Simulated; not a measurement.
## Single-point calculation, with input and output: ZnSeS

The run: single-point calculation of ZnSeS (P3m1, 3 atoms in the cell). Method and program: DFT PBE, scalar-relativistic, plane waves, PAW, no spin polarisation.

The structure was made by a generator, so it may or may not be a known phase. Figures and captions count atoms from 1; the log counts them from 0 in places.

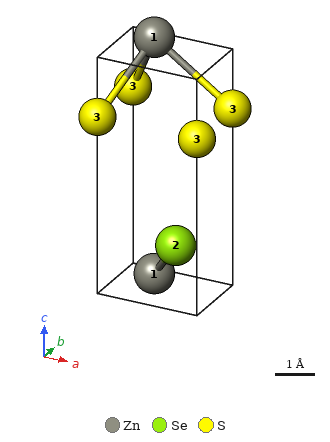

Fig. 1: The structure as given in the input (ball-and-stick view of the cell of the calculation, seen slightly off an axis; atoms are numbered from 1 in the order of the input). An atom can appear more than once, as a periodic image. Near neighbours in the periodic cell (some may lie outside the picture): Zn has 3 S at 2.74 Å and 3 Se at 2.42 Å; Se has 3 Zn at 2.42 Å; S has 3 Zn at 2.74 Å.

**Input**
```yaml
crystal:
  lattice:
    - [3.62110962, 0.0, 0.0]
    - [-1.81055481, 3.13597292, 0.0]
    - [0.0, 0.0, 6.26974427]
  atoms:
    - { symbol: Zn, position: [0.33333333, 0.66666667, 0.02986153] }
    - { symbol: Se, position: [0.66666667, 0.33333333, 0.22271426] }
    - { symbol: S, position: [0.0, 0.0, 0.7474252] }
basis:
  ecutwfc: 420
kpoints:
  mp_grid: { grid: [6, 6, 4] }
hamiltonian:
  xc: pbe
scf:
  occupations: { method: gaussian, width: 0.1 }
  lower_state_search: "off"
output:
  forces: true
  stress: true
  eigenvalues: true
```

Run on 1 thread of Intel Xeon Gold (Sapphire Rapids), 64 GiB of memory available, shared host.

Launch command:
```bash
dft run input.yaml --threads 1 --pin off --max-ram 2560MiB --backend cpu --events-out ev --progress --plain --runs-dir out
```

**The program's output**
```
Engine: dft, x86_64-unknown-linux-gnu
Pseudopotentials: kind: paw
Pseudopotential: Zn, paw, valence charge 12, recommended cutoff 420 eV (normal), Zn.paw
Pseudopotential: Se, paw, valence charge 16, recommended cutoff 420 eV (normal), Se.paw
Pseudopotential: S, paw, valence charge 6, recommended cutoff 420 eV (normal), S.paw
Functional definition: PBE
  parameter kappa = 0.804
  parameter beta = 0.06672455060314922
  exchange = pbe_x(kappa = kappa, mu = beta*pi^2/3)
  correlation = pbe_c(beta = beta)
Crystal: 3 atoms, lattice volume = 71.197 Å³
Basis set: ecut = 420 eV, 1377 PW (Γ), exchange–correlation on 50×50×90 points (8 copies of the dense FFT grid, shifted against one another)
Bands: 21, of which v1, the nominal top of the filled ones, is band 17 counted from 1 (16 counted from 0)
Symmetry: 6 space group operations
Space group: P3m1 (ITA 156), of the structure as read, at distance tolerance 4.1e-5 Å
k-points: 24 of 144 (time reversal used)
Non-local potential: Zn, projectors of the file, l = 0: 2, l = 1: 2, l = 2: 3, l = 3: 1
Non-local potential: Se, projectors of the file, l = 0: 2, l = 1: 2, l = 2: 3, l = 3: 1
Non-local potential: S, projectors of the file, l = 0: 2, l = 1: 2, l = 2: 2
PAW form: soft (Blöchl's): semilocal exchange-correlation on the pseudo side does not see the compensation charge
PAW one-centre angular grid: Zn, 590 points (default); XC on 64 Gauss nodes
PAW one-centre angular grid: Se, 590 points (default); XC on 64 Gauss nodes
PAW one-centre angular grid: S, 110 points (default); XC on 64 Gauss nodes
Initial density: superposition of atomic densities (neutral atoms: chi_scale 0, normalization atom), corrected by the library's trained network
Initial wavefunctions: pseudopotential atomic-orbital guess
Functional: x = pbe(κ = 0.804, μ = 0.2195149727645171), c = pbe(β = 0.06672455060314922)
SCF iter   1: F=—  HF=-9689.292502 eV  |F-HF|=—  |Δ(HF+E_count)|=         —  Δρ=5.74e-3  dr2=7.84e-2  ethr=1.77e-3  ⟨swp⟩=5.2  Hψ=2426  notcnv=0
preconditioner: auto → LDOS  [metal: Δε(μ)=0.019 eV  Ē_g=10.083 eV  σ=0.100 eV  W_gap=0.11  n_scr=22 (ndim 8)  ℏωp=21.6 eV  f_vac=0.056  D(μ)=4.54/eV (n_scr^D=36)  β→1.0]
SCF iter   2: F=—  HF=-9689.285218 eV  |F-HF|=—  |Δ(HF+E_count)|=   7.28e-3  Δρ=3.40e-3  dr2=7.19e-3  ethr=2.31e-4  ⟨swp⟩=2.0  Hψ=726  notcnv=0  defer=1
SCF iter   3: F=—  HF=-9689.284539 eV  |F-HF|=—  |Δ(HF+E_count)|=   6.79e-4  Δρ=2.19e-3  dr2=1.37e-2  ethr=2.11e-5  ⟨swp⟩=2.0  Hψ=770  notcnv=0  defer=1
SCF iter   4: F=—  HF=-9689.283490 eV  |F-HF|=—  |Δ(HF+E_count)|=   1.05e-3  Δρ=7.12e-4  dr2=5.47e-4  ethr=2.11e-5  ⟨swp⟩=1.0  Hψ=501  notcnv=0  defer=1
SCF iter   5: F=—  HF=-9689.283423 eV  |F-HF|=—  |Δ(HF+E_count)|=   6.65e-5  Δρ=1.94e-4  dr2=4.41e-5  ethr=1.61e-6  ⟨swp⟩=2.4  Hψ=764  notcnv=0  defer=1
SCF iter   6: F=—  HF=-9689.283366 eV  |F-HF|=—  |Δ(HF+E_count)|=   5.75e-5  Δρ=1.16e-4  dr2=1.99e-5  ethr=1.30e-7  ⟨swp⟩=2.0  Hψ=624  notcnv=0  defer=1
SCF iter   7: F=—  HF=-9689.283363 eV  |F-HF|=—  |Δ(HF+E_count)|=   2.48e-6  Δρ=6.13e-5  dr2=2.53e-6  ethr=5.86e-8  ⟨swp⟩=2.0  Hψ=621  notcnv=0  defer=1
SCF iter   8: F=—  HF=-9689.283363 eV  |F-HF|=—  |Δ(HF+E_count)|=   1.48e-7  Δρ=2.14e-5  dr2=3.38e-7  ethr=7.44e-9  ⟨swp⟩=2.0  Hψ=621  notcnv=0  defer=1
SCF iter   9: F=-9689.283363 eV  HF=-9689.283363 eV  |F-HF|=3.25e-8  |Δ(HF+E_count)|=   1.63e-8  Δρ=8.10e-6  dr2=3.75e-8  ethr=2.94e-10  ⟨swp⟩=5.2  Hψ=2101  notcnv=0
SCF 1 converged in 9 iterations: F = -9689.283363 eV  dr2 = 3.75e-8
  greatest PAW one-centre occupation: 1.000 electrons in one spin orbital (limit 2), on the Se atom at site 1 (counted from 0), in its partial waves of l = 2
SCF converged after 9 iterations
Free energy (F): -9689.283363 eV
Harris-Foulkes:  -9689.283363 eV  (|F-HF|=3.25e-8)
Internal energy: -9689.259985 eV  (E = F + TS)
E sigma→0 (E₀):  -9689.271674 eV
Entropy (-TS):   -0.023378 eV (-7.793 meV/atom)
Fermi energy:    4.944319 eV
--- Per-component energies (eV) ---
  E_band       = -432.568428
  E_kinetic    = 350.701783
  E_local      = -5490.381401  (includes V_loc(G=0)·N_el)
  E_nonlocal   = 46.273560
  E_hartree    = 2537.676174
  E_xc         = -335.368041
  E_vxc        = -233.366652  (∫ρ·V_xc dr)
  E_paw        = -4338.274894  (= ΣΔE_a)
  E_vpaw       = -181.154091  (= ΣTr[D̂ρ^β])
  E_aug_tail   = -0.000934  (compensation charges beyond the density's cutoff)
  E_ewald      = -2459.886233
  E_smearing   = -0.023378  (= −TS)
  E_closure    = 0.000000  (closes the sum)
  Σ components = -9689.283363   (vs F -9689.283363, Δ=0.00e0)
--- Forces (eV/Å), atoms counted from 1 ---
  atom   1  Zn    -0.00000000     0.00000000    -1.73695563
  atom   2  Se     0.00000000     0.00000000     0.82964729
  atom   3  S      0.00000000    -0.00000000     0.90730980
  max |Σ_I F_I| component: 1.45e-6 eV/Å
--- Stress (GPa, compression-positive) ---
        0.045687       0.000000       0.000000
       -0.000000       0.045687      -0.000000
        0.000000      -0.000000      -4.165816
  P = ⅓ Tr σ = -1.3581 GPa (-13.581 kbar)
--- Band table (eV; the first three rows and the last of 24) ---
  k-point 0: bands = ["-42.1613", "-42.1613", "-42.1459", "-42.1459", "-42.1392", "-8.3957", "-6.5746", "-1.6052", "-1.6052", "-1.5055", "-1.2728", "-1.2728", "0.8790", "5.2215", "5.3542", "5.3542", "5.5206", "5.5206", "8.9132", "10.5776", "12.6656"]
  k-point 1: bands = ["-42.1613", "-42.1613", "-42.1459", "-42.1459", "-42.1392", "-8.3571", "-6.6596", "-1.6050", "-1.6050", "-1.4814", "-1.2728", "-1.2728", "1.2401", "4.4189", "5.3101", "5.3101", "5.5726", "5.5726", "9.5215", "10.7122", "12.5758"]
  k-point 2: bands = ["-42.1613", "-42.1613", "-42.1459", "-42.1459", "-42.1392", "-8.3152", "-6.7463", "-1.6048", "-1.6048", "-1.4606", "-1.2729", "-1.2729", "1.7980", "3.5355", "5.2793", "5.2793", "5.6115", "5.6115", "9.9620", "10.9420", "12.4925"]
  k-point 23: bands = ["-42.1607", "-42.1606", "-42.1461", "-42.1461", "-42.1385", "-7.0966", "-5.9671", "-1.5612", "-1.3503", "-1.3053", "-1.2491", "-1.0785", "0.3140", "1.6578", "2.3740", "2.6687", "4.9540", "4.9611", "9.6378", "11.2907", "12.1154"]
```

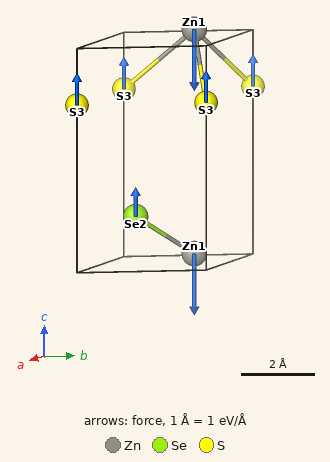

Fig. 2: Forces on the atoms as blue arrows (ball-and-stick view of the cell of the calculation, seen slightly off an axis; atoms are numbered from 1 in the order of the input). The largest act on Zn1 (1.74 eV/Å); S3 (0.91 eV/Å); Se2 (0.83 eV/Å). The geometry is not a stationary point of this energy.

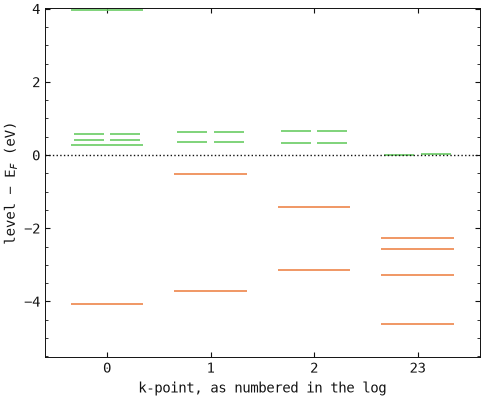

Fig. 3: Kohn–Sham levels near the Fermi level (dotted) at the few k-points that the log prints; levels within 0.02 eV of each other stand side by side. The system is metallic on the full mesh.

**Key numbers**

| quantity | value |
| --- | --- |
| outcome | converged |
| space group (tolerance 0.01 Å) | P3m1 (156) |
| electrons treated | 34 |
| free energy | −9689.2834 eV |
| Fermi energy | 4.944 eV |
| gap on the k-point mesh | none (metallic) |
| pressure | −1.36 GPa |
| largest force (length of the vector) | 1.737 eV/Å |
| wall time | 2 s |
| peak memory | 0.4 GiB |
